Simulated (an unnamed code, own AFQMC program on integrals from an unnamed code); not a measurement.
# NHO (triplet): AFQMC on the coupled-cluster ladder at scale of all distances = 2.430, cc-pVDZ, part 2 of 2

unnamed code, Gaussian basis, and an in-house AFQMC program on its integrals; all values are calculated; cc-pVDZ, frozen cores. Earlier steps stand in the parts before.

## (12) CCSD(T) on ROHF

in.yaml

```yaml
crystal:
  periodic: [false, false, false]
  atoms:
    - {symbol: N, position_ang: [0.000000, -0.143393, 1.766394]}
    - {symbol: O, position_ang: [0.000000, 0.243835, -1.393362]}
    - {symbol: H, position_ang: [0.000000, -1.877851, -2.429103]}
basis:
  gaussian: {orbitals: cc-pVDZ}
magnetization: {spin_polarized: false, initial_magnetization: 2}
correlation: {method: ccsd_t, electrons: outside_noble_gas, hamiltonian_folder: ham}
```

Command:

```bash
> dft run in.yaml --threads 1 --pin off --events-out ev --progress --plain --max-ram 1382MiB
```

Log, cut to the lines that bear on the results:

```text
Functional definition: HF
  name "HF"
  cite "Fock, Z. Phys. 61, 126 (1930) doi:10.1007/BF01340294"
  parent pbe
[...]
311 factors; integrals over basis functions are off by at most 1.0e-3 eV
[...]
mean field -3521.56374995 eV, -129.4150808091 hartree, gradient 1.4e-6 eV, S^2 2.000000; 51 other end points of the search recorded, 0 dependent functions left out
[...]
determinant -3521.56374995 eV, -129.4150808091 hartree, with singles and doubles -3528.77645178 eV, -129.6801427122 hartree
determinant -3521.55213185 eV, -129.4146538517 hartree, with singles and doubles -3528.77270148 eV, -129.6800048915 hartree
determinant -3521.53169692 eV, -129.4139028817 hartree, with singles and doubles -3528.70911767 eV, -129.6776682296 hartree
determinant -3521.50593616 eV, -129.4129561914 hartree, with singles and doubles -3528.82934895 eV, -129.6820866476 hartree
[...]
determinant -3520.13979660 eV, -129.3627514885 hartree, with singles and doubles -3531.24532336 eV, -129.7708720694 hartree
determinant -3516.67197898 eV, -129.2353115417 hartree, with singles and doubles -3534.31177577 eV, -129.8835621170 hartree
unrestricted determinant -3528.85468286 eV, -129.6830176515 hartree, S^2 3.9799
2 core orbitals not correlated: weight in the atoms' cores, before any rotation towards them, 1.000 or more for the frozen orbitals, at most 0.000 for the correlated occupied ones
reference -3516.67197898 eV, -129.2353115417 hartree; 7, 5 occupied and 24, 26 virtual orbitals, 311 factors
second order -14.82671325 eV of doubles, -0.16018639 eV of singles
cycle   1  -17.63979889 eV  change   -2.1e-6 eV  update   1.7e-6
[...]
cycle   3  -17.63979998 eV  change    8.7e-7 eV  update   1.3e-6
perturbative correction -0.25757826 eV, -0.0094658265 hartree
WARN: the results are in doubt because among natural orbitals the method converges to other amplitudes
Total energy: -3534.56935722 eV, -129.8930280608 hartree
In doubt: among natural orbitals the method converges to other amplitudes
```

Wall time 49 s (1 thread of Arm Neoverse V2, shared host).

From the report: correlation -17.8974 eV; T1 0.351; largest double amplitude 0.18. Mind the lines of doubt at the end of the log.

This run also writes the integrals to the folder ham.

## (13) Phaseless AFQMC, CISD trial on ROHF

It reads the integrals that the CCSD(T) run on this determinant wrote.

Command:

```bash
> afqmc ham --method phaseless --trial cisd --walkers 60 --populations 1 --least-time 40 --time-step 0.005 --steps-per-block 50 --equilibration-blocks 40 --max-blocks 300 --target-error 0.00084 --factor-cut 1e-05 --start spin_pure --seed 483 --release-times 0.24,0.51,0.99,1.62,2.4 --release-step 0.03 --release-every 4 --taylor-order 6
```

Log:

```text
orbitals 31  electrons 7 5  factors 171 of 311
reference energy -129.23531154 Eh
CCSD correlation -0.64825109 Eh in 52 cycles, weight of the determinant in the CISD state 0.1402
energy of the start -129.883559 Eh
 block  time / (1/Eh)  mean weight  energy / Eh
     1     0.250  0.9998  -129.847528
     2     0.500  0.9995  -129.832843
     3     0.750  0.9999  -129.833878
     4     1.000  1.0029  -129.851065
     5     1.250  1.0018  -129.823064
     6     1.500  1.0012  -129.829504
     7     1.750  1.0037  -129.836070
     8     2.000  1.0020  -129.848716
     9     2.250  1.0044  -129.817353
    10     2.500  1.0006  -129.813536
    17     4.250  1.0009  -129.859753
    25     6.250  0.9988  -129.832659
    33     8.250  1.0050  -129.835472
    41    10.250  0.9992  -129.876212
    49    12.250  0.9980  -129.915354
    57    14.250  1.0001  -129.917037
    65    16.250  0.9971  -129.843530
    73    18.250  0.9989  -129.806865
    81    20.250  0.9968  -129.813151
    89    22.250  1.0056  -129.850657
    97    24.250  0.9990  -129.804185
   105    26.250  0.9981  -129.846347
   113    28.250  1.0047  -129.839806
   121    30.250  0.9995  -129.777465
   129    32.250  0.9993  -129.781742
   137    34.250  0.9996  -129.822192
   145    36.250  0.9983  -129.870351
   153    38.250  1.0070  -129.837172
   161    40.250  0.9783  -129.786442
   169    42.250  1.0025  -129.847660
   177    44.250  1.0015  -129.816834
   185    46.250  1.0007  -129.950847
   193    48.250  1.0009  -129.811468
   201    50.250  1.0018  -129.846502
   209    52.250  0.9990  -129.853725
   217    54.250  0.9986  -129.838948
   225    56.250  1.0033  -129.880551
   233    58.250  1.0013  -129.965506
   241    60.250  0.9973  -129.805155
   249    62.250  0.9981  -129.749898
   257    64.250  1.0023  -129.872962
   265    66.250  0.9993  -129.762987
   273    68.250  0.9991  -129.790318
   281    70.250  1.0029  -129.837370
   289    72.250  1.0019  -129.848340
   297    74.250  1.0036  -129.781442
   305    76.250  1.0062  -129.808463
   313    78.250  0.9984  -129.802564
   321    80.250  1.0008  -129.903119
   329    82.250  1.0048  -129.858082
   337    84.250  0.9998  -129.844968
blocks merged  error / Eh  count
     1  0.002952  300
     2  0.003613  150
     4  0.003979  75
     8  0.004518  37
    16  0.004490  18
    32  0.005316  9
released: time / (1/Eh)  energy / Eh  error  mean overlap
  0.24  -129.835880  0.004841  1.0122
  0.51  -129.853896  0.006321  0.9987
  0.99  -129.854777  0.011602  1.0012
  1.62  -129.851502  0.012053  1.0592
  2.40  -129.842255  0.019946  1.0632
energy -129.836788 +/- 0.004518 Eh
```

Energy -3533.0390 ± 0.1229 eV. The run doesn't count as converged. Caveats: constraint bias not in the error; error above the target; other amplitudes.

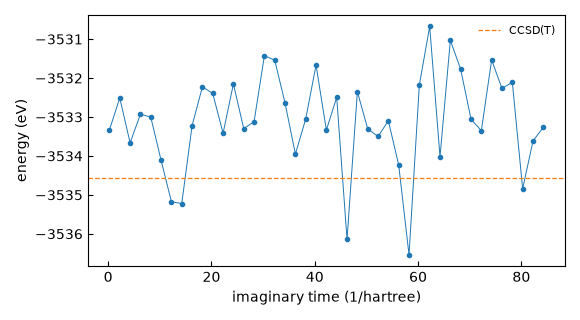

Block energies along the walk.

## (14) Phaseless AFQMC, single-determinant trial on ROHF

It reads the integrals that the CCSD(T) run on this determinant wrote.

Command:

```bash
> afqmc ham --method phaseless --trial hf --walkers 120 --populations 1 --least-time 40 --time-step 0.005 --steps-per-block 20 --equilibration-blocks 160 --max-blocks 600 --target-error 0.00252 --factor-cut 1e-05 --start spin_pure --seed 9926 --taylor-order 6
```

Log:

```text
orbitals 31  electrons 7 5  factors 171 of 311
reference energy -129.23531154 Eh
CCSD correlation -0.64825109 Eh in 52 cycles, weight of the determinant in the CISD state 0.1402
energy of the start -129.235320 Eh
 block  time / (1/Eh)  mean weight  energy / Eh
     1     0.100  1.0021  -129.353292
     2     0.200  1.0021  -129.422558
     3     0.300  1.0022  -129.463689
     4     0.400  1.0046  -129.482569
     5     0.500  1.0010  -129.528443
     6     0.600  1.0012  -129.556956
     7     0.700  1.0002  -129.599981
     8     0.800  1.0034  -129.654332
     9     0.900  1.0009  -129.649769
    10     1.000  1.0016  -129.672346
    20     2.000  0.9991  -129.626012
    39     3.900  0.9993  -129.660132
    58     5.800  1.0000  -129.598401
    77     7.700  0.9972  -129.758920
    96     9.600  1.0028  -129.777953
   115    11.500  0.9990  -129.691733
   134    13.400  0.9986  -129.662672
   153    15.300  1.0021  -129.638796
   172    17.200  0.9981  -129.624628
   191    19.100  1.0009  -129.864823
   210    21.000  1.0040  -129.705226
   229    22.900  0.9979  -129.684744
   248    24.800  1.0038  -129.770078
   267    26.700  0.9995  -129.659419
   286    28.600  1.0011  -129.630964
   305    30.500  1.0023  -129.620233
   324    32.400  0.9936  -129.601305
   343    34.300  0.9992  -129.725875
   362    36.200  1.0024  -129.619642
   381    38.100  1.0016  -129.647941
   400    40.000  1.0041  -129.695964
   419    41.900  1.0009  -129.678195
   438    43.800  1.0009  -129.634386
   457    45.700  0.9997  -129.584457
   476    47.600  0.9996  -129.637269
   495    49.500  0.9995  -129.708613
   514    51.400  1.0034  -129.690694
   533    53.300  0.9986  -129.821234
   552    55.200  0.9882  -129.660958
   571    57.100  0.9989  -129.690384
   590    59.000  0.9977  -129.726211
   609    60.900  0.9975  -129.637025
   628    62.800  0.9958  -129.573623
   647    64.700  1.0011  -129.669309
   666    66.600  1.0031  -129.607659
   685    68.500  0.9998  -129.575107
   704    70.400  0.9995  -129.587558
   723    72.300  1.0013  -129.605979
   742    74.200  0.9990  -129.621270
blocks merged  error / Eh  count
     1  0.002864  600
     2  0.003705  300
     4  0.004673  150
     8  0.005822  75
    16  0.007049  37
    32  0.009219  18
    64  0.010616  9
energy -129.673035 +/- 0.009219 Eh
```

Energy -3528.5830 ± 0.2509 eV. The run doesn't count as converged. Caveats: constraint bias not in the error; error not settled; error above the target; other amplitudes.

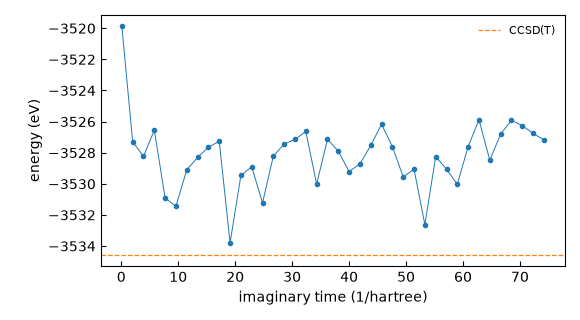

Block energies along the walk.

## (15) AFQMC on the ladder

On the UHF determinant, counted from CCSDT(Q) (a yardstick, not exact):

```tsv
level	energy (eV)	from CCSDT(Q) (kcal/mol)	statistical error (kcal/mol)
HF	-3528.8547	+131.87	
MP2	-3533.5899	+22.67	
CCSD	-3534.4551	+2.72	
CCSD(T)	-3534.5019	+1.64	
CCSDT(Q)	-3534.5731	0.00	
Phaseless AFQMC, CISD trial, step 0.005, 60 walkers	-3534.5712	+0.04	0.26
Phaseless AFQMC, single-determinant trial, step 0.005, 120 walkers	-3534.5800	-0.16	1.28
```

The functionals' totals stand on their own zeros and serve differences with other points: PBE -3537.727 eV; r2SCAN -3540.443 eV; PBE0 -3538.321 eV; B3LYP -3542.050 eV; wB97M-V -3540.879 eV; B2PLYP -3539.283 eV.

## (16) Outcome

This closing draws on all 2 parts.

| quantity | value |
| --- | --- |
| CCSD(T) on UHF from CCSDT(Q) | +1.64 kcal/mol |
| Phaseless AFQMC, CISD trial on UHF from CCSDT(Q) | +0.04 ± 0.26 kcal/mol |
| Phaseless AFQMC, single-determinant trial on UHF from CCSDT(Q) | -0.16 ± 1.28 kcal/mol |

In words: On UHF the phaseless walk with the CISD trial lies +0.04 kcal/mol from CCSDT(Q), within three error bars. Error bars are statistical and leave out the constraint, the time step and what remains of the start.
